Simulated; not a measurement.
# ZnS (Wurtzite-2H, P6_3mc): zone-centre modes under pressure, part 3 of 3

Wanted: Grüneisen parameters and pressure coefficients of the modes of ZnS (Wurtzite-2H, P6_3mc).

DFT PBE, scalar-relativistic, plane waves, PAW; PAW set soft_1.

So far, highest optical mode at the zone centre (no LO-TO term) (cm⁻¹): step 4 (modes at rest) 321.

The database entry behind the starting cell differs from later determinations by our own check (about 0.4 % short), so it need not match the best structure at ambient conditions.

## (6) Modes of this member: 1.06 times the volume at rest

The zone-centre modes follow for 1.06 times the volume at rest, with the response to a field.

The input, input.yaml:

```yaml
crystal:
  lattice:
    - [3.9222856151, 0.0, 0.0]
    - [-1.9611428076, 3.3967989836, 0.0]
    - [0.0, 0.0, 6.424017845]
  atoms:
    - { symbol: S, position: [0.3333333333, 0.6666666667, 0.3800311348] }
    - { symbol: S, position: [0.6666666667, 0.3333333333, 0.8800311348] }
    - { symbol: Zn, position: [0.3333333333, 0.6666666667, 0.0049688652] }
    - { symbol: Zn, position: [0.6666666667, 0.3333333333, 0.5049688652] }
kpoints:
  mp_grid: { grid: [12, 12, 8] }
hamiltonian:
  xc: pbe
  pseudopotentials: { kind: paw, paw: { folder: soft_1 } }
scf:
  occupations: { method: fixed }
output:
  eigenvalues: true
phonons:
  method: dfpt
  dielectric: true
  rigid_motions: translations
```

The run is started by

```bash
$ dft run input.yaml --threads 8 --pin off --max-ram 16384MiB --backend cpu --events-out ev --progress --plain --runs-dir out
```

Numbers of over 12 decimals in the logs are rounded to 6 here.

Log:

```text
[...]
Crystal: 4 atoms, lattice volume = 85.589 Å³
Basis set: ecut = 420 eV, 1713 PW (Γ), exchange–correlation on 54×54×96 points (8 copies of the dense FFT grid, shifted against one another)
Bands: 22, of which v1, the nominal top of the filled ones, is band 18 counted from 1 (17 counted from 0)
Symmetry: 12 space group operations
k-points: 320 of 1152 (irreducible under 2 space group operations, time reversal used)
[...]
SCF iter   1: F=—  HF=-8445.593274 eV  |F-HF|=—  |Δ(HF+E_count)|=         —  Δρ=4.11e-2  dr2=8.39e-1  ethr=3.10e-3  ⟨swp⟩=5.2  Hψ=35079  notcnv=0  defer=609
[...]
SCF iter  11: F=-8445.404382 eV  HF=-8445.404382 eV  |F-HF|=2.18e-11  |Δ(HF+E_count)|=  4.09e-10  Δρ=1.97e-7  dr2=2.57e-11  ethr=1.00e-12  ⟨swp⟩=10.5  Hψ=53702  notcnv=0
SCF 1 converged in 11 iterations: F = -8445.404382 eV  dr2 = 2.57e-11
[...]
Bands: 19, of which v1, the nominal top of the filled ones, is band 18 counted from 1 (17 counted from 0)
k-points: 168 of 1152 (irreducible under 4 space group operations, time reversal used)
[...]
Eigensolver: Dense (168 Hₖ)
SCF iter   1: F=—  HF=-8445.400798 eV  |F-HF|=—  |Δ(HF+E_count)|=         —  Δρ=1.15e-4  dr2=3.24e-6  ethr=1.00e-1
[...]
SCF iter   4: F=-8445.400799 eV  HF=-8445.400799 eV  |F-HF|=3.46e-8  |Δ(HF+E_count)|=   5.82e-7  Δρ=6.81e-6  dr2=9.12e-9  ethr=1.45e-10
SCF 1 converged in 4 iterations: F = -8445.400799 eV  dr2 = 9.12e-9
[...]
SCF converged after 11 iterations
Free energy (F): -8445.404382 eV
[...]
Internal energy: -8445.404382 eV  (E = F + TS)
E sigma→0 (E₀):  -8445.404382 eV
Fermi energy:    4.779335 eV
[...]
--- Band table (eV; the first three rows and the last of 320) ---
  k-point 0: bands = [... 14 lower, 4.0021, 4.7207, 4.7793, 4.7793, 6.6040, 7.7084, 11.1099, 11.1099]
  k-point 1: bands = [... 14 lower, 4.0294, 4.3713, 4.7471, 4.7471, 6.9235, 7.7446, 11.1315, 11.1315]
  k-point 2: bands = [... 14 lower, 4.1082, 4.1082, 4.6568, 4.6568, 7.4992, 7.8455, 11.0354, 11.2034]
  k-point 319: bands = [... 14 lower, 2.5646, 2.5646, 3.5229, 3.5229, 9.1073, 9.1073, 10.9729, 10.9729]
[...]
ASR residual: 1.503e-4 → 0.000e0 eV/Å²; symmetrization residual: 1.019e-5 eV/Å²
  ASR residual per site (eV/Å²): 1.50e-4 1.50e-4 1.36e-4 1.36e-4
[...]
ε∞ (high-frequency dielectric tensor):
        5.879202     0.000000    -0.000000
        0.000000     5.879202    -0.000000
       -0.000000    -0.000000     5.981104
  ε⁰ (static dielectric tensor: ions relaxed, cell fixed):
        9.857896     0.000000    -0.000000
        0.000000     9.857896     0.000000
       -0.000000     0.000000    10.645798
  ε⁰ − ε∞ (ionic part):
        3.978694     0.000000    -0.000000
        0.000000     3.978694     0.000000
       -0.000000     0.000000     4.664694
[...]
Born effective charges Z* (e; rows j = field, columns β = displacement):
    site 0:
        -2.04052   -0.00000    0.00000
        -0.00000   -2.04052    0.00000
        -0.00000    0.00000   -2.14052
    site 1:
        -2.04052   -0.00000   -0.00000
        -0.00000   -2.04052    0.00000
         0.00000   -0.00000   -2.14052
    site 2:
         2.04052    0.00000   -0.00000
         0.00000    2.04052    0.00000
        -0.00000    0.00000    2.14052
    site 3:
         2.04052    0.00000    0.00000
         0.00000    2.04052   -0.00000
        -0.00000   -0.00000    2.14052
  Z* charge neutrality: 9.622e-4 e pre-enforcement
  solved inside a basis spanned on kpoints, on 12×12×8 k-points, its susceptibility summed on 20×20×12: ε∞ is read to err by 1.7e-2, Z* by 1.4e-2 e (field_mesh: kpoints solves on kpoints); Z* is corrected for what the basis lacks
  optical modes at Γ without the LO–TO term, one row a degenerate level:
      ω (cm⁻¹)  modes    IR ((D/Å)²/amu)
         73.29      2             0.0000
        177.02      1             0.0000
        229.13      1             9.8279
        236.51      2            17.8621
        239.56      2             0.0000
        296.26      1             0.0000
  optical modes at Γ + LO–TO along q̂ = [1.0000, 0.0000, 0.0000]:
      ω (cm⁻¹)  modes    IR ((D/Å)²/amu)
         73.29      2             0.0000
        177.02      1             0.0000
        229.13      1             9.8279
        236.51      1             8.9310
        239.56      2             0.0000
        296.26      1             0.0000
        306.26      1             8.9310
  optical modes at Γ + LO–TO along q̂ = [0.0000, 1.0000, 0.0000]:
      ω (cm⁻¹)  modes    IR ((D/Å)²/amu)
         73.29      2             0.0000
        177.02      1             0.0000
        229.13      1             9.8279
        236.51      1             8.9310
        239.56      2             0.0000
        296.26      1             0.0000
        306.26      1             8.9310
  optical modes at Γ + LO–TO along q̂ = [0.0000, 0.0000, 1.0000]:
      ω (cm⁻¹)  modes    IR ((D/Å)²/amu)
         73.29      2             0.0000
        177.02      1             0.0000
        236.51      2            17.8621
        239.56      2             0.0000
        296.26      1             0.0000
        305.70      1             9.8279
```

Wall time 2.4 min (8 threads of Intel Xeon at 2.70GHz, shared host); peak memory 2.9 GiB.

Numbers from this step:

```
sum-rule residual before enforcement                    : 1.50e-4 eV/Å²
miss of the charge sum rule                             : 9.62e-4 e
estimated error of the dielectric tensor                : 0.01708
estimated error of the Born charges                     : 0.01373 e
highest optical mode at the zone centre (no LO-TO term) : 296.3 cm⁻¹
lowest optical zone-centre mode                         : 73.29 cm⁻¹
mean high-frequency dielectric constant                 : 5.913
largest Born charge (third of the trace)                : -2.074 e
mean static dielectric constant                         : 10.12
top of the zone-centre spectrum with the field          : 306.3 cm⁻¹
```

Without the LO-TO term. Patterns of degenerate modes are one choice out of their space. Modes at Γ, with each element's share of the kinetic energy:

```csv
mode,frequency (cm⁻¹),symmetry,S %,Zn %
1,0.0,acoustic,33,67
2,0.0,acoustic,33,67
3,0.0,acoustic,33,67
4,73.3,E2,22,78
5,73.3,E2,22,78
6,177.0,B1,1,99
7,229.1,A1,67,33
8,236.5,E1,67,33
9,236.5,E1,67,33
10,239.6,E2,78,22
11,239.6,E2,78,22
12,296.3,B1,99,1
```

Transverse modes. Lines of the infrared spectrum (strongest = 100):

```csv
position (cm⁻¹),label,relative intensity
73,E2,0.0
177,B1,0.0
229,A1,55
236,E1,100
240,E2,0.0
296,B1,0.0
```

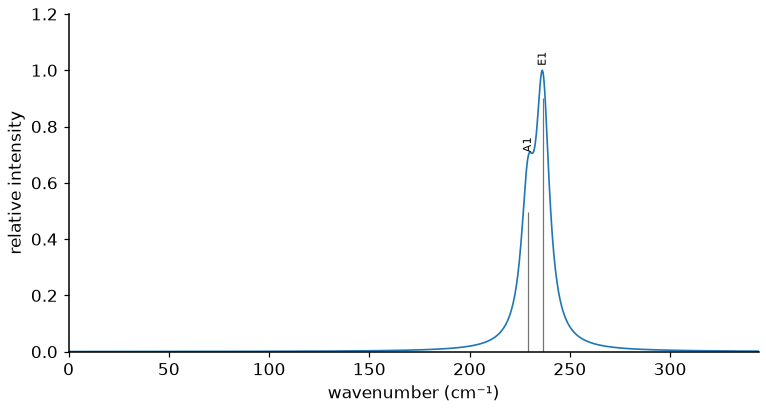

The infrared spectrum, broadened with Lorentzians of width 8 cm⁻¹; bars mark the lines.

Without the LO-TO term the lowest optical mode is real, 73.3 cm⁻¹, and the highest lies at 296.3 cm⁻¹.

Between step 4 and this run (volume ratio 1.06) the value for the highest optical mode at the zone centre (no LO-TO term) moves from 321 cm⁻¹ to 296 cm⁻¹ (-8 %).

## (7) A member of the series: 0.9 times the volume at rest

The cell is set to 0.9 times the volume at rest, and shape and atoms relax at that volume.

input.yaml, the sections that differ from step 6:

```yaml
crystal:
  lattice:
    - [3.7088372747, 0.0, 0.0]
    - [-1.8544186373, 3.2119472984, 0.0]
    - [0.0, 0.0, 6.1002306367]
  atoms:
    - { symbol: S, position: [0.3333333333, 0.6666666667, 0.3792047639] }
    - { symbol: S, position: [0.6666666667, 0.3333333333, 0.8792047639] }
    - { symbol: Zn, position: [0.3333333333, 0.6666666667, 0.0057952361] }
    - { symbol: Zn, position: [0.6666666667, 0.3333333333, 0.5057952361] }
output:
  forces: true
  stress: true
  eigenvalues: true
relax:
  adjacent_minimum: "off"
  f_tol: 0.001
  max_steps: 60
  cell: { stress_tol: 0.01, fix: [volume] }
# kpoints, hamiltonian, scf: as in step 6
# phonons: removed
```

Log:

```text
[...]
Crystal: 4 atoms, lattice volume = 72.670 Å³
Basis set: ecut = 420 eV, 1401 PW (Γ), exchange–correlation on 50×50×90 points (8 copies of the dense FFT grid, shifted against one another)
Bands: 22, of which v1, the nominal top of the filled ones, is band 18 counted from 1 (17 counted from 0)
Symmetry: 12 space group operations
[...]
k-points: 95 of 1152 (time reversal used)
[...]
--- Relaxed structure (5 steps of the walk, 5 accepted, 1 SCFs on fresh bases) ---
[...]
cell:  # Å, volume = 72.6695 Å³
    - [3.707436, -2.8856609794362695e-11, 0]
    - [-1.853718, 3.210734, 0]
    - [0, 0, 6.104843]
  atoms:
    - { symbol: S, position: [0.333333, 0.666667, 0.379024] }
    - { symbol: S, position: [0.666667, 0.333333, 0.879024] }
    - { symbol: Zn, position: [0.333333, 0.666667, 0.00597558] }
    - { symbol: Zn, position: [0.666667, 0.333333, 0.505976] }
[key lines of the parts left out:]
SCF converged after 6 iterations
Free energy (F): -8445.250464 eV
Fermi energy:    6.918314 eV
P = ⅓ Tr σ = 9.1870 GPa (91.870 kbar)
```

Elapsed: 14 s, on 8 threads; peak memory 0.62 GiB.

Little changed from the start: no atom moved by 0.005 Å and no cell edge by 0.1 %.

Numbers from this step:

```
pressure          : 9.187 GPa
gap on the k-mesh : 2.537 eV
volume per atom   : 18.17 Å³
```

The largest force component left is 0.0022 meV/Å, at a pressure of 9.19 GPa.

## (8) Zone-centre modes of the member: 0.9 times the volume at rest

The zone-centre modes follow for 0.9 times the volume at rest, with the response to a field.

input.yaml, the sections that differ from step 7:

```yaml
crystal:
  lattice:
    - [3.7074359806, 0.0, 0.0]
    - [-1.8537179903, 3.2107337421, 0.0]
    - [0.0, 0.0, 6.1048428984]
  atoms:
    - { symbol: S, position: [0.3333333333, 0.6666666667, 0.3790244182] }
    - { symbol: S, position: [0.6666666667, 0.3333333333, 0.8790244182] }
    - { symbol: Zn, position: [0.3333333333, 0.6666666667, 0.0059755818] }
    - { symbol: Zn, position: [0.6666666667, 0.3333333333, 0.5059755818] }
output:
  eigenvalues: true
phonons:
  method: dfpt
  dielectric: true
  rigid_motions: translations
# kpoints, hamiltonian, scf: as in step 7
# relax: removed
```

Log:

```text
[...]
Crystal: 4 atoms, lattice volume = 72.670 Å³
Basis set: ecut = 420 eV, 1401 PW (Γ), exchange–correlation on 50×50×96 points (8 copies of the dense FFT grid, shifted against one another)
Bands: 22, of which v1, the nominal top of the filled ones, is band 18 counted from 1 (17 counted from 0)
Symmetry: 12 space group operations
k-points: 320 of 1152 (irreducible under 2 space group operations, time reversal used)
[...]
optical modes at Γ + LO–TO along q̂ = [1.0000, 0.0000, 0.0000]:
      ω (cm⁻¹)  modes    IR ((D/Å)²/amu)
[...]
optical modes at Γ + LO–TO along q̂ = [0.0000, 1.0000, 0.0000]:
      ω (cm⁻¹)  modes    IR ((D/Å)²/amu)
[...]
optical modes at Γ + LO–TO along q̂ = [0.0000, 0.0000, 1.0000]:
      ω (cm⁻¹)  modes    IR ((D/Å)²/amu)
[...]
313.13      2            14.0750
        322.73      2             0.0000
        369.05      1             7.8849
        372.87      1             0.0000
[key lines of the parts left out:]
SCF converged after 11 iterations
Free energy (F): -8445.250464 eV
Fermi energy:    6.918314 eV
```

The job ended after 90 s (8 threads; peak memory 2.5 GiB).

This step gave:

* sum-rule residual before enforcement: 1.39e-4 eV/Å²
* miss of the charge sum rule: 0.001303 e
* estimated error of the dielectric tensor: 0.01676
* estimated error of the Born charges: 0.01312 e
* highest optical mode at the zone centre (no LO-TO term): 372.9 cm⁻¹
* lowest optical zone-centre mode: 58.48 cm⁻¹
* mean high-frequency dielectric constant: 5.861
* largest Born charge (third of the trace): -1.847 e
* mean static dielectric constant: 8.058
* top of the zone-centre spectrum with the field: 372.9 cm⁻¹

Without the LO-TO term. Patterns of degenerate modes are one choice out of their space. Modes at Γ, with each element's share of the kinetic energy:

```csv
mode,frequency (cm⁻¹),symmetry,S %,Zn %
1,0.0,acoustic,33,67
2,0.0,acoustic,33,67
3,0.0,acoustic,33,67
4,58.5,E2,27,73
5,58.5,E2,27,73
6,206.6,B1,6,94
7,312.0,A1,67,33
8,313.1,E1,67,33
9,313.1,E1,67,33
10,322.7,E2,73,27
11,322.7,E2,73,27
12,372.9,B1,94,6
```

Transverse modes. Infrared lines, with heights relative to the strongest:

```csv
position (cm⁻¹),relative intensity
58,0.0
207,0.0
312,56
313,100
323,0.0
373,0.0
```

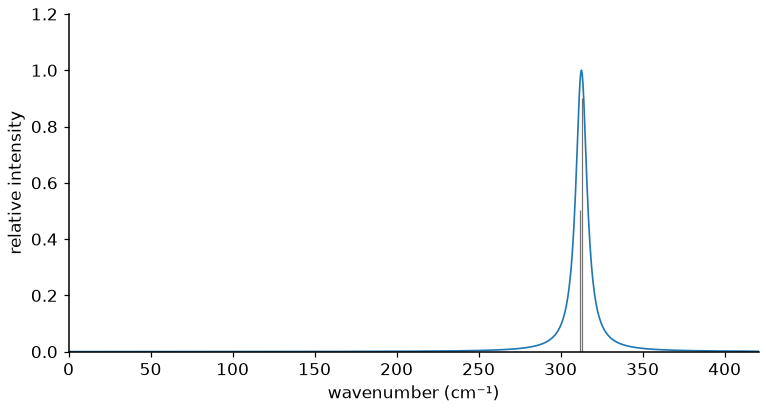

The infrared spectrum, broadened with Lorentzians of width 8 cm⁻¹; bars mark the lines.

Without the LO-TO term the lowest optical mode is real, 58.5 cm⁻¹, and the highest lies at 372.9 cm⁻¹.

Between step 4 and this run (volume ratio 0.9) the value for the highest optical mode at the zone centre (no LO-TO term) moves from 321 cm⁻¹ to 373 cm⁻¹ (+16 %).

## (9) The series together

The members are set side by side, also those not shown above.

Each row is one cell with its response, relaxed at fixed volume as far as symmetry leaves anything free; energies are extrapolated to zero smearing, and E0 is that at rest; the axis is the Cartesian z axis of the cell; shape and atoms are relaxed in each cell where symmetry leaves them free. State of the crystal along the series:

```csv
volume ratio,V (Å³/atom),pressure (GPa),E - E0 (meV/atom),first cell vector (Å),third cell vector (Å),gap on mesh (eV),ε∞ along the axis,"ε∞ across the axis, mean",ε0 along the axis,"ε0 across the axis, mean","largest Born charge in size, a third of the trace (e)","top mode with the field, highest of q along x, y and z (cm⁻¹)"
0.9,18.17,9.187,52.61,3.707,6.105,2.537,5.958,5.812,8.335,7.919,1.847,372.9
0.92,18.57,6.926,32.36,3.736,6.145,2.44,5.942,5.804,8.539,8.095,1.879,361.5
0.94,18.98,4.9,17.5,3.764,6.186,2.345,5.931,5.801,8.767,8.287,1.909,350.8
0.96,19.38,3.085,7.484,3.792,6.226,2.252,5.927,5.803,9.017,8.497,1.939,342.4
0.98,19.78,1.457,1.796,3.819,6.266,2.162,5.927,5.809,9.289,8.727,1.968,334.4
0.99,19.98,0.7068,0.4401,3.832,6.286,2.118,5.929,5.814,9.432,8.849,1.982,330.5
1,20.19,-0.003423,0,3.845,6.306,2.075,5.935,5.82,9.587,8.977,1.996,326.8
1.02,20.59,-1.314,1.688,3.871,6.345,1.989,5.943,5.835,9.905,9.248,2.022,319.5
1.04,20.99,-2.489,6.507,3.897,6.385,1.906,5.96,5.855,10.26,9.541,2.049,312.7
1.06,21.4,-3.544,14.13,3.922,6.424,1.825,5.981,5.879,10.65,9.858,2.074,306.3
```

Without the LO-TO term; each mode is tracked from rest by its pattern, and modes that stay within 0.3 cm⁻¹ of each other stand once; shape and atoms are relaxed in each cell where symmetry leaves them free. Optical modes along the series:

```csv
V (Å³/atom),mode 4 E2 (cm⁻¹),mode 6 B1 (cm⁻¹),mode 7 A1 (cm⁻¹),mode 8 E1 (cm⁻¹),mode 10 E2 (cm⁻¹),mode 12 B1 (cm⁻¹)
18.17,58.48,206.6,312,313.1,322.7,372.9
18.57,61.75,202.6,300.1,302.3,311,361.5
18.98,64.5,198.7,288.6,291.9,299.7,350.6
19.38,66.77,194.9,277.6,281.9,288.8,340.3
19.78,68.66,191.3,267.1,272.2,278.2,330.6
19.98,69.47,189.5,262.1,267.4,273.1,325.9
20.19,70.21,187.7,257.1,262.8,268.1,321.4
20.59,71.47,184.1,247.5,253.7,258.2,312.6
20.99,72.49,180.6,238.2,245,248.7,304.2
21.4,73.29,177,229.1,236.5,239.6,296.3
```

From cubic fits (parabolas where under five rows exist) of ln ω and P against ln V through the rows within about 4 % of rest: γ = −d ln ω / d ln V and dω/dP = γ ω / B. Slopes at rest:

```csv
mode,fitted frequency at rest (cm⁻¹),Grüneisen parameter γ,dω/dP (cm⁻¹/GPa)
mode 4 E2,70.2,-0.99,-1.01
mode 6 B1,187.7,0.95,2.58
mode 7 A1,257.1,1.9,7.09
mode 8 E1,262.8,1.75,6.68
mode 10 E2,268.1,1.87,7.24
mode 12 B1,321.4,1.4,6.5
```

## (10) What came out

```yaml
members: 10
highest_optical_mode_at_the_zone_centre_no_lo_to_term_at_rest: 321.4 cm⁻¹
bulk_modulus_at_rest: 69.1 GPa
mode_7_a1_gamma: 1.90
mode_8_e1_gamma: 1.75
mode_10_e2_gamma: 1.87
mode_12_b1_gamma: 1.40
```

What this shows: The series spans -3.5 to 9.2 GPa, and the slope at rest gives a bulk modulus of 69 GPa. Among the modes in the table of slopes γ runs from -0.99 (mode 4 E2) to 1.90 (mode 7 A1). A negative γ means that the mode softens under pressure. ε∞ along z is 5.93 at rest, with d ln ε∞ / d ln V = 0.07. One k mesh and one cutoff serve the ground states and modes of all volumes; the field response picks its own mesh. These are harmonic frequencies at zero temperature: anharmonic shifts, linewidths and thermal expansion are left out. Only the zone centre was solved, so an instability at another wavevector cannot show here.

[Logs are printed without paths, hosts, clocks, repeated set-up lines and the standing remarks that a program may print on its own settings, such as how far it seeks lower states.]

[Hosts, paths, dates, database ids (printed as entryN), source tags and the programs' standing remarks are cut or masked in the printed files.]
